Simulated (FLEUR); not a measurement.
# AlNi: 5 runs along one coordinate

System: AlNi (Pm-3m, 2 atoms in the cell).
Method: Kohn-Sham DFT of a periodic cell, AM05, all-electron, spin-polarised (FLEUR MaX-R8.1 (later development tree)).

The 5 runs differ only in the geometry, by an even scaling of the cell at fixed fractional positions. The structure derives from an entry of the Crystallography Open Database.

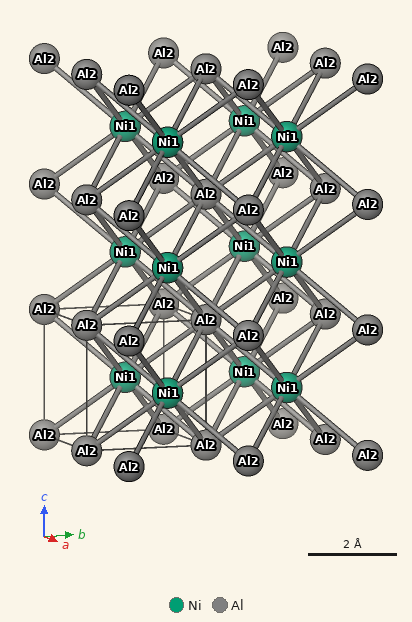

Figure 1. The structure of run 3 (ball-and-stick view of the cell of the calculation, repeated 2 × 2 × 3, seen slightly off an axis; atoms are numbered from 1 in the order of the input).

### Input of run 3
```
<?xml version="1.0" encoding="UTF-8" standalone="no"?>
<fleurInput fleurInputVersion="0.39">
   <comment>
      AlNi                                                                                                
   </comment>
   <calculationSetup>
      <cutoffs Kmax="4.92" Gmax="15.3" GmaxXC="15.3" numbands="0"/>
      <scfLoop itmax="60" minDistance="0.00001" maxIterBroyd="15" imix="Anderson" alpha="0.05" precondParam="0.0" spinf="2.0" sdNocoIR="T"/>
      <coreElectrons ctail="T" frcor="F" kcrel="0" coretail_lmax="0"/>
      <xcFunctional name="LibXC" relativisticCorrections="F">
         <LibXCName exchange="gga_x_am05" correlation="gga_c_am05"/>
      </xcFunctional>
      <magnetism jspins="2"/>
      <soc l_soc="F" theta="0.0" phi="0.0" spav="F"/>
      <expertModes spex="0" secvar="F"/>
      <geometryOptimization l_f="F" forcealpha="1.0" forcemix="BFGS" epsdisp="0.00001" epsforce="0.00001"/>
      <ldaU l_linMix="F" mixParam="0.05" spinf="1.0"/>
   </calculationSetup>
   <cell>
      <bzIntegration valenceElectrons="29.0" mode="hist" fermiSmearingEnergy="0.00183747">
         <kPointListSelection listName="default-1"/>
         <!-- k-points included here -->
         <xi:include xmlns:xi="http://www.w3.org/2001/XInclude" href="kpts.xml"> </xi:include>
      </bzIntegration>
      <!-- symmetry operations included here -->
      <xi:include xmlns:xi="http://www.w3.org/2001/XInclude" href="sym.xml"> </xi:include>
      <bulkLattice scale="1.0000000000">
         <bravaisMatrix>
            <row-1>    5.4443009649725989     0.0000000000000000     0.0000000000000000</row-1>
            <row-2>    0.0000000000000000     5.4443009649725989     0.0000000000000000</row-2>
            <row-3>    0.0000000000000000     0.0000000000000000     5.4443009649725989</row-3>
         </bravaisMatrix>
      </bulkLattice>
   </cell>
   <atomSpecies>
      <species name="Nickel (Ni1.001" element="Ni" atomicNumber="28">
         <mtSphere radius="2.25" gridPoints="767" logIncrement="0.016"/>
         <atomicCutoffs lmax="9" lnonsphr="7"/>
         <electronConfig flipSpins="F">
            <coreConfig>(1s1/2) (2s1/2) (2p1/2) (2p3/2)</coreConfig>
            <valenceConfig>(3s1/2) (3p1/2) (3p3/2) (4s1/2) (3d3/2) (3d5/2)</valenceConfig>
            <stateOccupation state="(3d3/2)" spinUp="1.6" spinDown="1.6"/>
            <stateOccupation state="(3d5/2)" spinUp="2.9005" spinDown="1.8995"/>
         </electronConfig>
         <energyParameters s="4" p="4" d="3" f="4"/>
         <lo type="SCLO" l="0" n="3" eDeriv="0"/>
         <lo type="SCLO" l="1" n="3" eDeriv="0"/>
         <lo type="SCLO" l="1" n="3" eDeriv="1"/>
         <lo type="SCLO" l="2" n="3" eDeriv="2"/>
         <lo type="SCLO" l="3" n="4" eDeriv="2"/>
      </species>
      <species name="Aluminum (Al)" element="Al" atomicNumber="13">
         <mtSphere radius="1.99" gridPoints="677" logIncrement="0.017"/>
         <atomicCutoffs lmax="8" lnonsphr="6"/>
         <electronConfig flipSpins="F">
            <coreConfig>(1s1/2)</coreConfig>
            <valenceConfig>(2s1/2) (2p1/2) (2p3/2) (3s1/2) (3p1/2) (3p3/2)</valenceConfig>
            <stateOccupation state="(3p1/2)" spinUp="0.166667" spinDown="0.166667"/>
            <stateOccupation state="(3p3/2)" spinUp="0.333333" spinDown="0.333333"/>
         </electronConfig>
         <energyParameters s="3" p="3" d="3" f="4"/>
         <lo type="SCLO" l="0" n="2" eDeriv="0"/>
         <lo type="SCLO" l="1" n="2" eDeriv="0"/>
         <lo type="SCLO" l="2" n="3" eDeriv="2"/>
         <lo type="SCLO" l="3" n="4" eDeriv="2"/>
      </species>
   </atomSpecies>
   <atomGroups>
      <atomGroup species="Nickel (Ni1.001">
         <relPos label="                   1">1.000/2.000 1.000/2.000 1.000/2.000</relPos>
         <force calculate="T" relaxXYZ="TTT"/>
      </atomGroup>
      <atomGroup species="Aluminum (Al)">
         <relPos label="                   2">.0000000000 .0000000000 .0000000000</relPos>
         <force calculate="T" relaxXYZ="TTT"/>
      </atomGroup>
   </atomGroups>
   <output dos="F" band="F" slice="F">
      <checks vchk="F" cdinf="F"/>
      <bandDOS minEnergy="-.5*Htr" maxEnergy="0.5*Htr" sigma="0.015" storeEVData="T"/>
      <vacuumDOS vacdos="F" integ="F" star="F" nstars="0" locx1="0.0" locy1="0.0" locx2="0.0" locy2="0.0" nstm="0" tworkf="0.0"/>
      <unfoldingBand unfoldBand="F" supercellX="1" supercellY="1" supercellZ="1"/>
      <plotting iplot="0" polar="F">
         <plot TwoD="T" vec1="  1.0  0.0  0.0" vec2="  0.0  1.0  0.0" vec3="  0.0  0.0  1.0" zero="  0.0  0.0  0.0" file="plot"/>
      </plotting>
      <chargeDensitySlicing numkpt="0" minEigenval="0.0" maxEigenval="0.0" nnne="0" pallst="F"/>
      <specialOutput eonly="F"/>
      <moessbauerParams electricFieldGradient="T" isomerShift="T" coreHyperfine="T" valenceHyperfine="T"/>
      <magneticCircularDichroism mcd="F" energyLo="-10.0" energyUp="0.0"/>
   </output>
  <!-- We include the file relax.xml here to enable relaxations (see documentation) -->
  <xi:include xmlns:xi="http://www.w3.org/2001/XInclude" href="relax.xml"> <xi:fallback/> </xi:include>
</fleurInput>
```

Command:
```bash
inpgen -f crystal.txt -profile fastHighL; fleur_MPI
```

Run 4 has the same physical settings and fractional positions; its lattice vectors (Å) are:
```
   2.918912    0.000000    0.000000
   0.000000    2.918912    0.000000
   0.000000    0.000000    2.918912
```

### Results, with one run withheld

```tsv
run	volume per atom (Å³)	free energy per atom, from the lowest run given (meV)
1	11.239	8.25
2	11.478	0.00
3	11.956	0.17
4	12.435	?
5	12.674	34.80
```

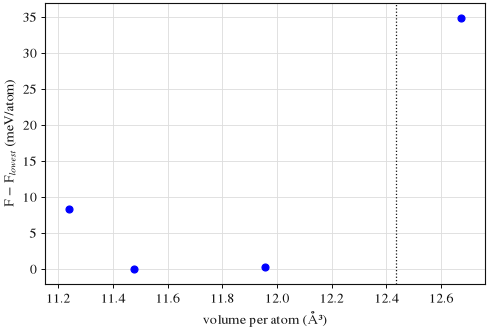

Figure 2. Free energy per atom of the runs given; the dotted line marks run 4.

Fit the runs given and predict run 4.

A quadratic polynomial in V^(−2/3) (the Birch–Murnaghan form), fitted to the 4 runs given, misses them by at most 0.02 meV per atom. With x = V^(−2/3) − 0.19276 Å⁻², it reads F = −2.0034 − 884.16 x + 3.7478e+05 x² (meV per atom). At run 4 it gives 19.29 meV per atom, and the run itself gives 19.32. The fit has its minimum at 11.708 Å³ per atom, where V d²F/dV² gives 171 GPa: the bulk modulus at this level, since symmetry fixes the shape and the positions.

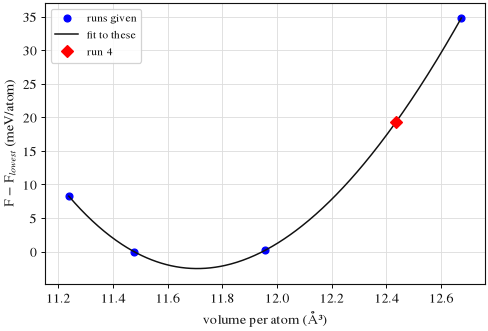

Figure 3. The fit and the withheld run.

### Output (run 4)
```
Welcome to FLEUR        (www.flapw.de)
      MaX-Release 8.1          (www.max-centre.eu)
 func_ids         135         120         135         120
The functional 'Armiento & Mattsson 05' is an exchange functional, it belongs to the 'GGA' family and is defined in the reference(s):
[1] R. Armiento and A. E. Mattsson.,  Phys. Rev. B 72, 085108 (2005)
[2] A. E. Mattsson, R. Armiento, J. Paier, G. Kresse, J. M. Wills, and T. R. Mattsson.,  J. Chem. Phys. 128, 084714 (2008)
The functional 'Armiento & Mattsson 05' is a correlation functional, it belongs to the 'GGA' family and is defined in the reference(s):
[1] R. Armiento and A. E. Mattsson.,  Phys. Rev. B 72, 085108 (2005)
[2] A. E. Mattsson, R. Armiento, J. Paier, G. Kresse, J. M. Wills, and T. R. Mattsson.,  J. Chem. Phys. 128, 084714 (2008)
 Using same functional for VXC and EXC

 ========== k-point set info ==========
 Selected k-point list: default-1
 k-point list type: mesh
 9 x 9 x 9
 Number of k points: 35

 ------------Calculation Setup---------------------------
 Number of MPI-tasks      :            1
 Number of PE/node        :            1
 Number of OMP-threads    :            1
 Most efficient MPI parallelization for:
           1           5           7          35
 Additional eigenvalue parallelization possible
 Number of basis functions:          416
 Approximate size of matrices (H+S) per k-point:         0.003 GB
 --------------------------------------------------------

 Iteration:     1   Distance:      20.98427811 me/bohr^3

 Iteration:     2   Distance:      19.32766967 me/bohr^3

 Iteration:     3   Distance:      15.55003906 me/bohr^3

 Iteration:     4   Distance:       9.99101771 me/bohr^3

 Iteration:     5   Distance:      10.79459821 me/bohr^3

 Iteration:     6   Distance:      13.34089124 me/bohr^3

 Iteration:     7   Distance:       4.20802954 me/bohr^3

 Iteration:     8   Distance:       2.61946012 me/bohr^3

 Iteration:     9   Distance:       0.45577367 me/bohr^3

 Iteration:    10   Distance:       0.69414873 me/bohr^3

 Iteration:    11   Distance:       0.11460996 me/bohr^3

 Iteration:    12   Distance:       0.11035701 me/bohr^3

 Iteration:    13   Distance:       0.06712548 me/bohr^3

 Iteration:    14   Distance:       0.04075470 me/bohr^3

 Iteration:    15   Distance:       0.00580634 me/bohr^3

 Iteration:    16   Distance:       0.00564251 me/bohr^3

 Iteration:    17   Distance:       0.00519248 me/bohr^3

 Iteration:    18   Distance:       0.00112224 me/bohr^3

 Iteration:    19   Distance:       0.00029491 me/bohr^3

 Iteration:    20   Distance:       0.00008587 me/bohr^3

 Iteration:    21   Distance:       0.00007353 me/bohr^3

 Iteration:    22   Distance:       0.00001863 me/bohr^3

 Iteration:    23   Distance:       0.00000209 me/bohr^3

 ********************************************************************
 Run finished successfully
 Stop message:
   all done
 ********************************************************************
```

Timing: 5 timed runs behind this (AM05 equation of state; inputs of 2 atoms) took 74 to 84 s of wall time each (median 79 s), on one thread of Arm Neoverse V1. The hosts were shared, so the times are rough.
